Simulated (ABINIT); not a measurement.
Run report: Co2Pd, hubbard response calculation (part 1 of 3)

- system: Co2Pd (P-3m1, 3 atoms in the cell)
- method: Kohn-Sham DFT of a periodic cell, LDA-PZ, DFT+U, JTH PAW LDA v2.0, spin-polarised (ABINIT 10.8.3)

The structure derives from a Materials Project entry.

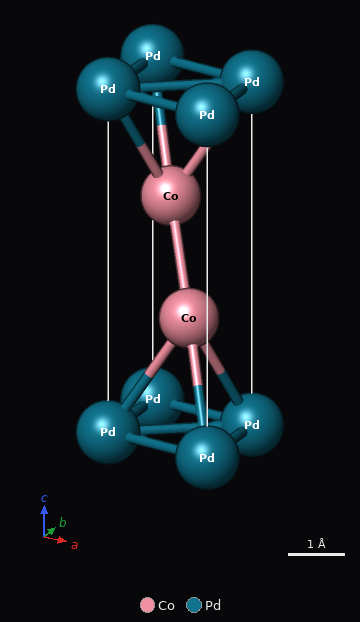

Fig. 1: The structure (ball-and-stick view of the cell of the calculation, seen slightly off an axis). An atom can appear more than once, as a periodic image.

**The input**
```
# Datasets
ndtset 2

# Pseudopotentials
pp_dirpath "./"
pseudos "Co.LDA_PW-JTH.xml, Pd.LDA_PW-JTH.xml"

# Structure
acell 4.9849662286 4.9849662288 11.9418294473
rprim
     1.0000000000     0.0000000000     0.0000000000
    -0.5000000000     0.8660254038     0.0000000000
     0.0000000000     0.0000000000     1.0000000000
ntypat 2
znucl 27 46
natom 3
typat 1 1 2
xred
            2/3            1/3   0.3497780000
            1/3            2/3   0.6502220000
            0.0            0.0            0.0

# Plane-wave basis
ecut 22.0
pawecutdg 44.0

# k points
kptopt 2
ngkpt 6 6 2
nshiftk 1
shiftk 0.0 0.0 0.0

# Exchange and correlation
ixc -1009

# Bands and occupations
nband 33
occopt 7
tsmear 0.00367493

# Spin
nsppol 2
spinat
     0.0000000000     0.0000000000     2.0000000000
     0.0000000000     0.0000000000    -2.0000000000
     0.0000000000     0.0000000000     0.0000000000
nsym 1

# DFT+U
usepawu 1
lpawu 2 -1
upawu 0.0 0.0 eV
jpawu 0.0 0.0 eV
dmatpuopt 3

# SCF cycle
nstep 120
tolvrs 1.0e-9

# Output
prteig 0
prtebands 0
prtden 0
prtwf 0

# Linear response
irdwfk 1
macro_uj 1
pawujat 1
pawujv1 -0.1 eV
pawujv2 0.1 eV
```

**File gs.abi**
```
# Pseudopotentials
pp_dirpath "./"
pseudos "Co.LDA_PW-JTH.xml, Pd.LDA_PW-JTH.xml"

# Structure
acell 4.9849662286 4.9849662288 11.9418294473
rprim
     1.0000000000     0.0000000000     0.0000000000
    -0.5000000000     0.8660254038     0.0000000000
     0.0000000000     0.0000000000     1.0000000000
ntypat 2
znucl 27 46
natom 3
typat 1 1 2
xred
            2/3            1/3   0.3497780000
            1/3            2/3   0.6502220000
            0.0            0.0            0.0

# Plane-wave basis
ecut 22.0
pawecutdg 44.0

# k points
kptopt 2
ngkpt 6 6 2
nshiftk 1
shiftk 0.0 0.0 0.0

# Exchange and correlation
ixc -1009

# Bands and occupations
nband 33
occopt 7
tsmear 0.00367493

# Spin
nsppol 2
spinat
     0.0000000000     0.0000000000     2.0000000000
     0.0000000000     0.0000000000    -2.0000000000
     0.0000000000     0.0000000000     0.0000000000
nsym 1

# DFT+U
usepawu 1
lpawu 2 -1
upawu 0.0 0.0 eV
jpawu 0.0 0.0 eV
dmatpuopt 3

# SCF cycle
nstep 120
tolvrs 1.0e-9

# Output
prteig 0
prtebands 0
prtden 0
```

Machine: 1 thread of Arm Neoverse V1, 24 GiB of memory available, shared host.

Run as:
```bash
abinit gs.abi > log 2>&1
ln -s gso_WFK runi_DS1_WFK
ln -s gso_WFK runi_DS2_WFK
abinit run.abi > log 2>&1
lruj runo_DS1_LRUJ.nc runo_DS2_LRUJ.nc > lruj.log 2>&1
```

**Output**
```
.Version 10.8.3 of ABINIT
 DATASET    1 : space group P1 (#  1); Bravais aP (primitive triclinic)
================================================================================
 Values of the parameters that define the memory need for DATASET  1.
     intxc =       0    ionmov =       0      iscf =      17    lmnmax =      18
     lnmax =       6     mgfft =      54  mpssoang =       3    mqgrid =    3566
     natom =       3  nloc_mem =       2    nspden =       2   nspinor =       1
    nsppol =       2      nsym =       1    n1xccc =       1    ntypat =       2
    occopt =       7   xclevel =       1
       mpw =        1281          nfft =       31104          nkpt =          40
 PAW method is used; the additional fine FFT grid is defined by:
   mgfftf=        72    nfftf =     64800
================================================================================
================================================================================

 DATASET    2 : space group P1 (#  1); Bravais aP (primitive triclinic)
================================================================================
 Values of the parameters that define the memory need for DATASET  2.
     intxc =       0    ionmov =       0      iscf =      17    lmnmax =      18
     lnmax =       6     mgfft =      54  mpssoang =       3    mqgrid =    3566
     natom =       3  nloc_mem =       2    nspden =       2   nspinor =       1
    nsppol =       2      nsym =       1    n1xccc =       1    ntypat =       2
    occopt =       7   xclevel =       1
       mpw =        1281          nfft =       31104          nkpt =          40
 PAW method is used; the additional fine FFT grid is defined by:
   mgfftf=        72    nfftf =     64800
================================================================================
================================================================================

--------------------------------------------------------------------------------
------------- Echo of variables that govern the present computation ------------
--------------------------------------------------------------------------------
 -outvars: echo values of preprocessed input variables --------
            acell      4.9849662286E+00  4.9849662288E+00  1.1941829447E+01 Bohr
              amu      5.89332000E+01  1.06420000E+02
         atvshift1      -0.00367   -0.00367   -0.00367   -0.00367   -0.00367
                        -0.00367   -0.00367   -0.00367   -0.00367   -0.00367
                         0.00000    0.00000    0.00000    0.00000    0.00000
                         0.00000    0.00000    0.00000    0.00000    0.00000
                         0.00000    0.00000    0.00000    0.00000    0.00000
                         0.00000    0.00000    0.00000    0.00000    0.00000
         atvshift2       0.00367    0.00367    0.00367    0.00367    0.00367
                         0.00367    0.00367    0.00367    0.00367    0.00367
                         0.00000    0.00000    0.00000    0.00000    0.00000
                         0.00000    0.00000    0.00000    0.00000    0.00000
                         0.00000    0.00000    0.00000    0.00000    0.00000
                         0.00000    0.00000    0.00000    0.00000    0.00000
           diemix      4.50000000E-01
        dmatpuopt           3
             ecut      2.20000000E+01 Hartree
           irdwfk           1
              ixc       -1009
           jdtset        1    2
           kptopt           2
         kptrlatt        6    0    0      0    6    0      0    0    2
          kptrlen      2.38836589E+01
            lpawu           2      -1
         macro_uj        1
            natom           3
            nband          33
        natvshift        5
           ndtset           2
            ngfft          24      24      54
          ngfftdg          30      30      72
             nkpt          40
           nspden           2
           nsppol           2
            nstep         120
             nsym           1
           ntypat           2
           occopt           7
        pawecutdg      4.40000000E+01 Hartree
           pawujv1    -3.6749322176E-03 Hartree
           pawujv2     3.6749322176E-03 Hartree
           prtden           0
        prtebands           0
           prteig           0
            prtwf           0
            rprim      1.0000000000E+00  0.0000000000E+00  0.0000000000E+00
                      -5.0000000000E-01  8.6602540380E-01  0.0000000000E+00
                       0.0000000000E+00  0.0000000000E+00  1.0000000000E+00
          spgroup           1
           spinat      0.0000000000E+00  0.0000000000E+00  2.0000000000E+00
                       0.0000000000E+00  0.0000000000E+00 -2.0000000000E+00
                       0.0000000000E+00  0.0000000000E+00  0.0000000000E+00
           tolvrs      1.00000000E-09
           tsmear      3.67493000E-03 Hartree
            typat      1  1  2
          usepawu           1
           useylm           1
           xangst      1.3189652617E+00  7.6150494897E-01  2.2103675041E+00
                      -3.5278493266E-11  1.5230098979E+00  4.1089764916E+00
                       0.0000000000E+00  0.0000000000E+00  0.0000000000E+00
            xcart      2.4924831143E+00  1.4390357971E+00  4.1769892204E+00
                      -6.6666690408E-11  2.8780715942E+00  7.7648402269E+00
                       0.0000000000E+00  0.0000000000E+00  0.0000000000E+00
             xred      6.6666666667E-01  3.3333333333E-01  3.4977800000E-01
                       3.3333333333E-01  6.6666666667E-01  6.5022200000E-01
                       0.0000000000E+00  0.0000000000E+00  0.0000000000E+00
            znucl       27.00000   46.00000

================================================================================

 chkinp: Checking input parameters for consistency, jdtset=   1.

 chkinp: Checking input parameters for consistency, jdtset=   2.

================================================================================
== DATASET  1 ==================================================================

--- !DatasetInfo
iteration_state: {dtset: 1, }
dimensions: {natom: 3, nkpt: 40, mband: 33, nsppol: 2, nspinor: 1, nspden: 2, mpw: 1281, }
cutoff_energies: {ecut:  22.0, pawecutdg:  44.0, }
electrons: {nelect:   5.20000000E+01, charge:   0.00000000E+00, occopt:   7.00000000E+00, tsmear:   3.67493000E-03, }
meta: {optdriver: 0, ionmov: 0, optcell: 0, iscf: 17, paral_kgb: 0, }
...

 Real(R)+Recip(G) space primitive vectors, cartesian coordinates (Bohr,Bohr^-1):
 R(1)=  4.9849662  0.0000000  0.0000000  G(1)=  0.2006032  0.1158183  0.0000000
 R(2)= -2.4924831  4.3171074  0.0000000  G(2)=  0.0000000  0.2316366  0.0000000
 R(3)=  0.0000000  0.0000000 11.9418294  G(3)=  0.0000000  0.0000000  0.0837393
 Unit cell volume ucvol=  2.5699575E+02 bohr^3
 Angles (23,13,12)=  9.00000000E+01  9.00000000E+01  1.20000000E+02 degrees

 Coarse grid specifications (used for wave-functions):

 getcut: wavevector=  0.0000  0.0000  0.0000  ngfft=  24  24  54
         ecut(hartree)=     22.000   => boxcut(ratio)=   2.14164

 Fine grid specifications (used for densities):

 getcut: wavevector=  0.0000  0.0000  0.0000  ngfft=  30  30  72
         ecut(hartree)=     44.000   => boxcut(ratio)=   2.01692

--- Pseudopotential description ------------------------------------------------
- pspini: atom type   1  psp file is ./Co.LDA_PW-JTH.xml
 Pseudopotential format is: paw10
 basis_size (lnmax)=  6 (lmn_size= 18), orbitals=   0   0   1   1   2   2
 Spheres core radius: rc_sph= 2.10903434
 Shapefunction is SIN type: shapef(r)=[sin(pi*r/rshp)/(pi*r/rshp)]**2
 Radius for shape functions =  1.60384542
 Compensation charge density is not taken into account in XC energy/potential

- pspini: atom type   2  psp file is ./Pd.LDA_PW-JTH.xml
 Pseudopotential format is: paw10
 basis_size (lnmax)=  6 (lmn_size= 18), orbitals=   0   0   1   1   2   2
 Spheres core radius: rc_sph= 2.51164926
 Shapefunction is SIN type: shapef(r)=[sin(pi*r/rshp)/(pi*r/rshp)]**2
 Radius for shape functions =  2.51164926
 Compensation charge density is not taken into account in XC energy/potential

   3.84754065E+03                                ecore*ucvol(ha*bohr**3)
--------------------------------------------------------------------------------

-inwffil : will read wavefunctions from disk file runi_DS1_WFK

 ******************************************
 DFT+U Method used: FLL
 ******************************************

================================================================================

--- !BeginCycle
iteration_state: {dtset: 1, }
solver: {iscf: 17, nstep: 120, nline: 4, wfoptalg: 10, }
tolerances: {tolvrs: 1.00E-09, }
...

     iter   Etot(hartree)      deltaE(h)  residm     nres2   difmagsph maxmagsph
 ETOT  1  -422.12980881349    -4.221E+02 6.526E-05 4.049E-01 1.314E+00 1.314E+00
 ETOT  2  -422.13789793029    -8.089E-03 4.027E-04 2.439E+01 3.197E-01 1.550E+00
 ETOT  3  -422.12956431892     8.334E-03 4.982E-03 2.828E-01 2.931E-01 1.319E+00
 ETOT  4  -422.12963953139    -7.521E-05 1.274E-04 6.314E-02 2.365E-02 1.295E+00
 ETOT  5  -422.12963110245     8.429E-06 5.439E-05 1.272E-02 1.138E-02 1.293E+00
 ETOT  6  -422.12963570223    -4.600E-06 1.466E-05 6.563E-03 3.648E-03 1.291E+00
 ETOT  7  -422.12963343989     2.262E-06 3.650E-05 8.791E-04 5.055E-03 1.286E+00
 ETOT  8  -422.12963371030    -2.704E-07 1.567E-05 1.761E-03 2.965E-03 1.289E+00
 ETOT  9  -422.12963387485    -1.645E-07 2.995E-05 3.669E-04 5.865E-04 1.289E+00
 ETOT 10  -422.12963389476    -1.991E-08 1.533E-05 6.092E-05 6.483E-04 1.288E+00
 ETOT 11  -422.12963398232    -8.756E-08 1.842E-05 3.063E-05 3.812E-04 1.288E+00
 ETOT 12  -422.12963405785    -7.553E-08 1.350E-05 5.163E-05 9.970E-04 1.289E+00
 ETOT 13  -422.12963407675    -1.889E-08 1.601E-05 3.902E-05 7.121E-05 1.289E+00
 ETOT 14  -422.12963409973    -2.299E-08 1.178E-05 1.507E-05 2.293E-04 1.289E+00
 ETOT 15  -422.12963410310    -3.368E-09 1.422E-05 2.170E-06 1.817E-04 1.289E+00
 ETOT 16  -422.12963411443    -1.133E-08 1.009E-05 2.133E-06 1.208E-04 1.289E+00
 ETOT 17  -422.12963412126    -6.832E-09 1.244E-05 8.294E-07 1.398E-04 1.289E+00
 ETOT 18  -422.12963412190    -6.393E-10 8.655E-06 2.724E-07 4.163E-05 1.289E+00
 ETOT 19  -422.12963412187     3.087E-11 1.110E-05 3.571E-07 1.793E-05 1.289E+00
 ETOT 20  -422.12963412348    -1.613E-09 7.552E-06 3.912E-07 7.931E-05 1.289E+00
 ETOT 21  -422.12963412384    -3.606E-10 9.662E-06 1.568E-07 3.164E-05 1.289E+00
 ETOT 22  -422.12963412406    -2.169E-10 6.562E-06 7.291E-08 3.709E-05 1.289E+00
 ETOT 23  -422.12963412423    -1.719E-10 8.477E-06 3.546E-08 2.553E-05 1.289E+00
 ETOT 24  -422.12963412429    -6.372E-11 5.675E-06 9.195E-09 1.735E-05 1.289E+00
 ETOT 25  -422.12963412432    -2.922E-11 7.427E-06 2.637E-09 6.477E-06 1.289E+00
 ETOT 26  -422.12963412433    -7.276E-12 4.900E-06 1.425E-09 2.207E-06 1.289E+00
 ETOT 27  -422.12963412434    -4.889E-12 6.512E-06 8.540E-10 3.478E-06 1.289E+00

 At SCF step   27       nres2   =  8.54E-10 < tolvrs=  1.00E-09 =>converged.

 Cartesian components of stress tensor (hartree/bohr^3)
  sigma(1 1)=  7.14497350E-04  sigma(3 2)=  2.44426971E-12
  sigma(2 2)=  7.14497351E-04  sigma(3 1)=  1.88982617E-12
  sigma(3 3)=  6.54993233E-04  sigma(2 1)=  1.39327662E-11
```
